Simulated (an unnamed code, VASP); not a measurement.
# MnSe: VASP beside the unnamed code

Wanted: the spread between two codes on one cell, functional and k mesh. The cell comes out of the VASP series on this material, whose earlier steps may have relaxed, scaled or displaced it; both programs get it as it stands.

Program: the unnamed code. Level of theory: plane waves, with VASP 6.6.1 beside it; band structure at r2SCAN and single point at r2SCAN. Results are calculated unless marked as measured.

## 1. Starting point

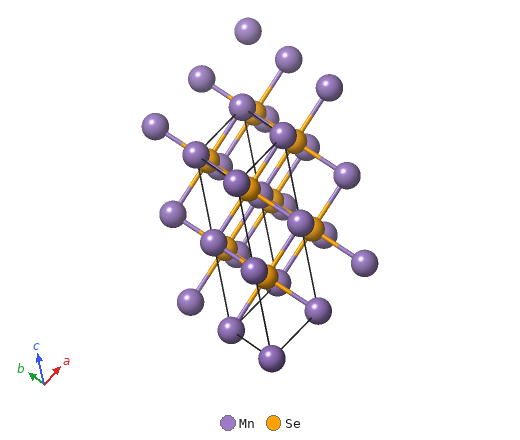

The cell as given, slightly off an axis (manganese light purple, selenium orange). 2×2×1 cells are drawn. Bonds to atoms that aren't drawn are left out. Some periodic images of atoms are drawn too.

## 2. The unnamed code: band structure, r2SCAN

The unnamed code runs on its default PAW (the set named soft_2) files.

The same path points are solved in both programs, so levels can be compared one by one.

The input, input.yaml:

```yaml
crystal:
  lattice:
    - [0.0, 2.7060442663, 2.7060442663]
    - [2.7060442663, 0.0, 2.7060442663]
    - [5.4094215321, 5.4094215321, 0.0026670005]
  atoms:
    - { symbol: Mn, position: [0.0, 0.0, 0.0], spin: 4.355 }
    - { symbol: Mn, position: [0.0, 0.0, 0.5], spin: -4.355 }
    - { symbol: Se, position: [0.5, 0.5, 0.25] }
    - { symbol: Se, position: [0.5, 0.5, 0.75] }
hamiltonian:
  xc: r2scan
  pseudopotentials: { kind: paw }
magnetization:
  spin_polarized: true
kpoints:
  mp_grid: { grid: [7, 7, 7] }
  band_path:
    path:
      - [0.0, 0.0, 0.0]
      - [0.0, 0.13333, 0.13333]
      - [0.0, 0.3, 0.3]
      - [0.0, 0.46667, 0.46667]
      - [-0.07501, 0.46249, 0.42499]
      - [-0.20003, 0.39998, 0.29997]
      - [-0.32505, 0.33747, 0.17495]
      - [-0.27081, 0.27081, 0.5]
      - [-0.16665, 0.16665, 0.5]
      - [-0.06249, 0.06249, 0.5]
      - [0.0, 0.0, 0.46667]
      - [0.0, 0.0, 0.3]
      - [0.0, 0.0, 0.13333]
      - [0.0, 0.0, 0.0]
      - [-0.11459, 0.11459, 0.0]
      - [-0.20626, 0.20626, 0.0]
      - [-0.32085, 0.32085, 0.0]
      - [-0.37501, 0.24998, 0.24998]
      - [-0.42709, 0.14582, 0.14582]
      - [-0.47917, 0.04166, 0.04166]
      - [-0.49583, 0.0, 0.025]
      - [-0.4854, 0.0, 0.08751]
      - [-0.47496, 0.0, 0.15002]
      - [-0.43746, 0.0, 0.20836]
      - [-0.28122, 0.0, 0.31252]
      - [-0.12499, 0.0, 0.41667]
      - [0.0, 0.5, 0.5]
      - [0.0, 0.48957, 0.60416]
      - [0.0, 0.47914, 0.70831]
      - [0.0, 0.4687, 0.81247]
    npoints: 1
scf:
  occupations: { method: gaussian, width: 0.05 }
  n_extra_bands: 14
output:
  forces: true
  stress: true
  eigenvalues: true
```

The run is started by

```console
$ dft run input.yaml --threads 2 --pin off --max-ram 4608MiB --backend cpu --events-out ev --progress --plain --runs-dir out
```

Numbers of over 12 decimals in the logs are rounded to 6 here.

The log of the run:

```text
scf.n_extra_bands = 14 over 31 filled bands (N_el = 62.0): the run solves 45 bands
Engine: dft, aarch64-unknown-linux-gnu
Pseudopotentials: kind: paw
Pseudopotential: Mn, paw, valence charge 15, recommended cutoff 500 eV (meta_gga), Mn.paw
Pseudopotential: Se, paw, valence charge 16, recommended cutoff 500 eV (meta_gga), Se.paw
Functional definition: r2SCAN
  parameter k0 = 0.174
  parameter k1 = 0.065
  parameter a1 = 4.9479
  exchange = r2scan_x(k0 = k0, k1 = k1, a1 = a1)
  correlation = r2scan_c
Crystal: 4 atoms, lattice volume = 79.203 Å³
Basis set: ecut = 500 eV, 1973 PW (Γ), exchange–correlation on 120×120×240 points (64 copies of the dense FFT grid, shifted against one another)
Bands: 45, of which v1, the nominal top of the filled ones, is band 31 counted from 1 (30 counted from 0)
Symmetry: 12 space group operations
Space group: R-3m (ITA 166), of the structure as read, at distance tolerance 4.3e-5 Å
Magnetic group: BNS 166.102 (UNI 1332), of the structure as read, at distance tolerance 4.3e-5 Å
k-points: 44 of 343
Non-local potential: Mn, projectors of the file, l = 0: 3, l = 1: 2, l = 2: 3, l = 3: 1
Non-local potential: Se, projectors of the file, l = 0: 2, l = 1: 2, l = 2: 3, l = 3: 1
PAW form: soft (Blöchl's): semilocal exchange-correlation on the pseudo side does not see the compensation charge
PAW frozen core: Mn, regenerated for the run's functional (the file was generated under x = pbe(κ = 0.804, μ = 0.219515), c = pbe(β = 0.066725))
PAW frozen core: Se, regenerated for the run's functional (the file was generated under x = pbe(κ = 0.804, μ = 0.219515), c = pbe(β = 0.066725))
PAW one-centre angular grid: Mn, 590 points (default); XC on 160 Gauss nodes
PAW one-centre angular grid: Se, 590 points (default); XC on 160 Gauss nodes
Initial density: superposition of atomic densities (chi_scale 0.1, normalization cell, long waves kept (reshape's long-wave potential 0.00 eV rms))
Starting moments: Σ|m| = 8.71 μB on 2 of 4 sites
Starting magnetic order: antiferromagnet; a translation exchanges its spin sublattices: spin-degenerate at every k-point
Initial wavefunctions: pseudopotential atomic-orbital guess
Functional: x = r2scan, c = r2scan; τ floored in thin density (d = 2e-4 eV/Å³)
SCF iter   1: F=—  HF=-18768.998431 eV  |F-HF|=—  |Δ(HF+E_count)|=         —  Δρ=7.19e-2 (↑7.19e-2 ↓7.19e-2)  dr2=1.29e1  dr2_τ=2.39e-2  dr2_m=6.44e-1  M=0.000 μB ∫|m|=8.759 μB  β_m=0.30  ethr=3.10e-3  ⟨swp⟩=4.5  Hψ=6713  notcnv=0  defer=22
Mixer restart at iter 1: flushing history
preconditioner: auto → Kerker (q_TF=auto, 2.619 Å⁻¹)  [metal: Δε(μ)=0.048 eV  Ē_g=10.524 eV  σ=0.050 eV  W_gap=0.48  n_scr=28 (ndim 8)  ℏωp=21.3 eV  f_vac=0.000  D(μ)=0.61/eV (n_scr^D=2)]
spin=Collinear: Kerker preconditioning applied to the charge; magnetization (m = ρ↑ − ρ↓) channel mixes plain (no charge-response kernel on spin).
SCF iter   2: F=—  HF=-18768.196559 eV  |F-HF|=—  |Δ(HF+E_count)|=   8.02e-1  Δρ=3.86e-2 (↑3.86e-2 ↓3.86e-2)  dr2=3.92e0  dr2_τ=3.40e-2  dr2_m=2.73e-1  M=0.000 μB ∫|m|=8.940 μB  β_m=0.30  ethr=3.10e-3  ⟨swp⟩=3.0  Hψ=4079  notcnv=0  defer=337  κ⁻¹=1.0e0(r=1)
preconditioner: auto → Resta (q_TF=auto, 2.619 Å⁻¹)  ε∞=5.0  [insulator: Δε(μ)=0.577 eV  Ē_g=10.587 eV  σ=0.050 eV  W_gap=1.00  n_scr=28 (ndim 8)  ℏωp=21.3 eV  f_vac=0.000  D(μ)=0.00/eV (n_scr^D=0)  ε∞_Penn≈5.0]
spin=Collinear: Resta preconditioning applied to the charge; magnetization (m = ρ↑ − ρ↓) channel mixes plain (no charge-response kernel on spin).
SCF iter   3: F=—  HF=-18767.897981 eV  |F-HF|=—  |Δ(HF+E_count)|=   2.99e-1  Δρ=1.16e-2 (↑1.16e-2 ↓1.16e-2)  dr2=2.88e-1  dr2_τ=4.17e-3  dr2_m=1.58e-2  M=0.000 μB ∫|m|=9.057 μB  β_m=0.30  ethr=3.10e-3  ⟨swp⟩=3.0  Hψ=3505  notcnv=0  defer=342  κ⁻¹=1.2e-2(r=2)
SCF iter   4: F=—  HF=-18767.816241 eV  |F-HF|=—  |Δ(HF+E_count)|=         —  Δρ=7.79e-3 (↑7.79e-3 ↓7.79e-3)  dr2=7.48e-2  dr2_τ=1.84e-3  dr2_m=6.02e-3  M=0.000 μB ∫|m|=9.149 μB  β_m=0.30  ethr=4.65e-4  ⟨swp⟩=2.8  Hψ=2915  notcnv=0  defer=338
Mixer restart at iter 4: flushing history
SCF iter   5: F=—  HF=-18767.822638 eV  |F-HF|=—  |Δ(HF+E_count)|=   6.40e-3  Δρ=5.79e-3 (↑5.79e-3 ↓5.79e-3)  dr2=4.23e-2  dr2_τ=1.08e-3  dr2_m=4.97e-3  M=0.000 μB ∫|m|=9.169 μB  β_m=0.30  ethr=1.21e-4  ⟨swp⟩=2.1  Hψ=2657  notcnv=0  defer=337  κ⁻¹=1.0e0(r=1)
SCF iter   6: F=—  HF=-18767.855195 eV  |F-HF|=—  |Δ(HF+E_count)|=   3.26e-2  Δρ=1.62e-3 (↑1.62e-3 ↓1.62e-3)  dr2=3.08e-3  dr2_τ=6.90e-5  dr2_m=1.20e-3  M=0.000 μB ∫|m|=9.223 μB  β_m=0.30  ethr=6.82e-5  ⟨swp⟩=3.0  Hψ=3824  notcnv=0  defer=337  κ⁻¹=1.5e-2(r=2)
SCF iter   7: F=—  HF=-18767.855481 eV  |F-HF|=—  |Δ(HF+E_count)|=   2.87e-4  Δρ=1.01e-3 (↑1.01e-3 ↓1.01e-3)  dr2=2.52e-3  dr2_τ=2.20e-5  dr2_m=2.96e-4  M=0.000 μB ∫|m|=9.229 μB  β_m=0.30  ethr=4.97e-6  ⟨swp⟩=2.0  Hψ=3545  notcnv=0  defer=337  κ⁻¹=1.9e-3(r=3)
SCF iter   8: F=—  HF=-18767.854554 eV  |F-HF|=—  |Δ(HF+E_count)|=   9.27e-4  Δρ=3.54e-4 (↑3.54e-4 ↓3.54e-4)  dr2=2.05e-4  dr2_τ=3.56e-6  dr2_m=2.28e-5  M=0.000 μB ∫|m|=9.231 μB  β_m=0.30  ethr=4.07e-6  ⟨swp⟩=2.0  Hψ=2737  notcnv=0  defer=337  κ⁻¹=6.6e-4(r=4)
SCF iter   9: F=—  HF=-18767.854504 eV  |F-HF|=—  |Δ(HF+E_count)|=   5.03e-5  Δρ=1.64e-4 (↑1.64e-4 ↓1.64e-4)  dr2=3.99e-5  dr2_τ=4.78e-7  dr2_m=1.29e-6  M=0.000 μB ∫|m|=9.230 μB  β_m=0.30  ethr=3.30e-7  ⟨swp⟩=2.0  Hψ=3591  notcnv=0  defer=337  κ⁻¹=8.4e-5(r=5)
SCF iter  10: F=—  HF=-18767.854574 eV  |F-HF|=—  |Δ(HF+E_count)|=   7.05e-5  Δρ=7.66e-5 (↑7.66e-5 ↓7.66e-5)  dr2=9.02e-6  dr2_τ=9.40e-8  dr2_m=1.02e-6  M=0.000 μB ∫|m|=9.229 μB  β_m=0.30  ethr=6.44e-8  ⟨swp⟩=2.0  Hψ=3040  notcnv=0  defer=337  κ⁻¹=3.3e-5(r=6)
SCF iter  11: F=—  HF=-18767.854582 eV  |F-HF|=—  |Δ(HF+E_count)|=   7.67e-6  Δρ=4.06e-5 (↑4.06e-5 ↓4.06e-5)  dr2=1.20e-6  dr2_τ=2.38e-8  dr2_m=9.75e-7  M=0.000 μB ∫|m|=9.228 μB  β_m=0.30  ethr=1.46e-8  ⟨swp⟩=2.0  Hψ=3300  notcnv=0  defer=337  κ⁻¹=5.2e-6(r=7)
SCF iter  12: F=—  HF=-18767.854583 eV  |F-HF|=—  |Δ(HF+E_count)|=   1.64e-6  Δρ=6.98e-6 (↑6.98e-6 ↓6.98e-6)  dr2=1.02e-7  dr2_τ=2.34e-9  dr2_m=2.99e-9  M=0.000 μB ∫|m|=9.228 μB  β_m=0.30  ethr=1.94e-9  ⟨swp⟩=2.0  Hψ=3124  notcnv=0  defer=337  κ⁻¹=9.7e-8(r=8)
SCF iter  13: F=—  HF=-18767.854583 eV  |F-HF|=—  |Δ(HF+E_count)|=   1.94e-7  Δρ=4.63e-6 (↑4.63e-6 ↓4.63e-6)  dr2=4.24e-8  dr2_τ=7.90e-10  dr2_m=9.09e-10  M=0.000 μB ∫|m|=9.228 μB  β_m=0.30  ethr=1.65e-10  ⟨swp⟩=2.0  Hψ=3124  notcnv=0  defer=337  κ⁻¹=5.6e-8(r=8)
SCF iter  14: F=-18767.854583 eV  HF=-18767.854583 eV  |F-HF|=2.11e-8  |Δ(HF+E_count)|=   1.99e-8  Δρ=2.14e-6 (↑2.14e-6 ↓2.14e-6)  dr2=1.36e-8  dr2_τ=6.39e-11  dr2_m=9.03e-10  M=0.000 μB ∫|m|=9.228 μB  ethr=6.83e-11  ⟨swp⟩=8.2  Hψ=10004  notcnv=0
SCF 1 converged in 14 iterations: F = -18767.854583 eV  dr2 = 1.36e-8
  greatest PAW one-centre occupation: 1.005 electrons in one spin orbital (limit 2), on the Mn atom at site 1 (counted from 0), in its partial waves of l = 1
this state was not tested for a lower state beside it, because the mixer in use, unlike msr1, does not test its closes by its own steps (another_mixer; see scf.mixing.algorithm and scf.lower_state_search)
NSCF: frozen V_eff on 30 k-points
SCF converged after 14 iterations
Magnetization: 0.0000 μB (31.0000 up, 31.0000 down)
Absolute magnetization: 9.2334 μB (∫|ρ↑−ρ↓|, with the PAW one-centre terms)
Spin contamination: 4.8403 ħ² per cell (⟨S²⟩ above its minimum at these occupations)
Per-site moments (μB) at R_I (Å): [(4.363855, 1.115968), (-4.363855, 1.115968), (2.9265681174013457e-18, 1.115968), (-1.450604005135704e-18, 1.115968)]
Free energy (F): -18767.854583 eV
Harris-Foulkes:  -18767.854583 eV  (|F-HF|=2.11e-8)
Internal energy: -18767.854583 eV  (E = F + TS)
E sigma→0 (E₀):  -18767.854583 eV
Fermi energy:    11.521113 eV
--- Per-component energies (eV) ---
  E_band       = -1340.176970
  E_kinetic    = 838.437905
  E_local      = -8762.653156  (includes V_loc(G=0)·N_el)
  E_nonlocal   = -679.278330
  E_hartree    = 4000.715448
  E_xc         = -411.469102
  E_vxc        = -526.528279  (∫ρ·V_xc dr)
  E_paw        = -6488.443491  (= ΣΔE_a)
  E_vpaw       = -243.042888  (= ΣTr[D̂ρ^β])
  E_aug_tail   = -0.000430  (compensation charges beyond the density's cutoff)
  E_vtau       = 31.463179  (kinetic-family band-sum trace: ∫τ·v_τ [+ j·A + Jᵃ·Aᵃ] dr)
  E_ewald      = -7261.067800
  E_core_change = -4.095627  (= ΣΔE_core)
  E_smearing   = -0.000000  (= −TS)
  E_closure    = -0.000000  (closes the sum)
  Σ components = -18767.854583   (vs F -18767.854583, Δ=0.00e0)
--- Forces (eV/Å), atoms counted from 1 ---
  atom   1  Mn     0.00000000     0.00000000     0.00000000
  atom   2  Mn     0.00000000     0.00000000     0.00000000
  atom   3  Se     0.00000000     0.00000000    -0.00000000
  atom   4  Se    -0.00000000    -0.00000000     0.00000000
  max |Σ_I F_I| component: 2.02e-28 eV/Å
--- Stress (GPa, compression-positive) ---
        0.471824      -0.047683       0.047683
       -0.047683       0.471824       0.047683
        0.047683       0.047683       0.471824
  P = ⅓ Tr σ = 0.4718 GPa (4.718 kbar)
--- Band table (eV; the first three rows and the last of 88) ---
  k-point 0 ↑: bands = [... 27 lower, 9.6277, 9.8222, 9.8222, 9.8353, 12.8792, 12.8792, 12.9338, 13.6316, ... 10 higher]
  k-point 1 ↑: bands = [... 27 lower, 9.3019, 9.4198, 10.1610, 10.1610, 12.8691, 12.8691, 12.9325, 14.0026, ... 10 higher]
  k-point 2 ↑: bands = [... 27 lower, 8.9725, 8.9725, 10.5216, 10.5216, 12.8418, 12.8418, 12.8524, 13.9524, ... 10 higher]
  k-point 43 ↓: bands = [... 27 lower, 7.9731, 8.3369, 8.8979, 9.8859, 12.7138, 13.1861, 13.3455, 13.4292, ... 10 higher]
```

Wall time 43 s (2 threads of Arm Neoverse N1, shared host); peak memory 0.79 GiB; 82 s of CPU time.

The column dr2 measures how far the density is from self-consistency, as an energy; F and HF (Harris–Foulkes) agree once it is small.

[end of part 1 of 3]

[Lines on the potential files, build, host, timing and source positions are cut from VASP's logs without a mark.]

[Logs are printed without paths, hosts, clocks, repeated set-up lines and the standing remarks that a program may print on its own settings, such as how far it seeks lower states.]

[Hosts, paths, dates, database ids (printed as entryN), source tags and the programs' standing remarks are cut or masked in the printed files.]
